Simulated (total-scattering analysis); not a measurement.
# Glassy 78SiO₂–22K₂O (mol %): structure factor

Glassy 78SiO₂–22K₂O (mol %) at 300 K, in a periodic box of 801 atoms; classical molecular dynamics, Morse and Coulomb pair potential with partial charges (Pedone, Malavasi, Menziani, Cormack and Segre, J. Phys. Chem. B 110, 11780 (2006)). The density is 2.30 g/cm³. All curves are averages over 8.0 ps. How it was made: 801 atoms placed at random at 2.28 g/cm³, melted at 4000 K for 8 ps, cooled at 150 K/ps. So fast a quench leaves no time for crystals.

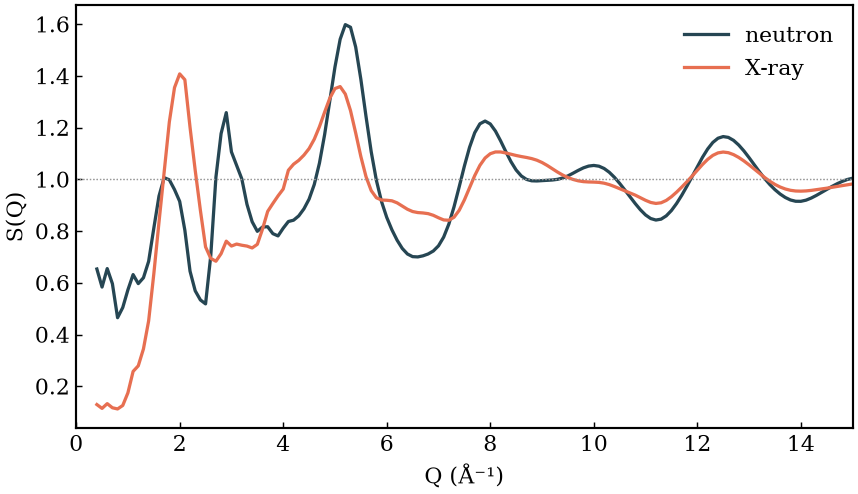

The X-ray curve is highest at Q = 2.04 Å⁻¹ (S ≈ 1.4), the neutron curve at 5.24 Å⁻¹ (S ≈ 1.6). The two differ because they weigh the pairs of atoms differently: K–Si counts for 16 % with X-rays (at Q = 0, by the numbers of electrons) and 4 % with neutrons, O–O for 18 % and 46 %. A peak at 2.04 Å⁻¹, the first clear one of the X-ray curve, means a repeat length of 2π/2.04 = 3.08 Å.

Values given without a source come from calculations.

Measured cost: 2.3 min on 1 thread of Arm Neoverse V2, shared host (LAMMPS, dynamics of 36965 steps in all, K116Si209O476, 801 atoms).
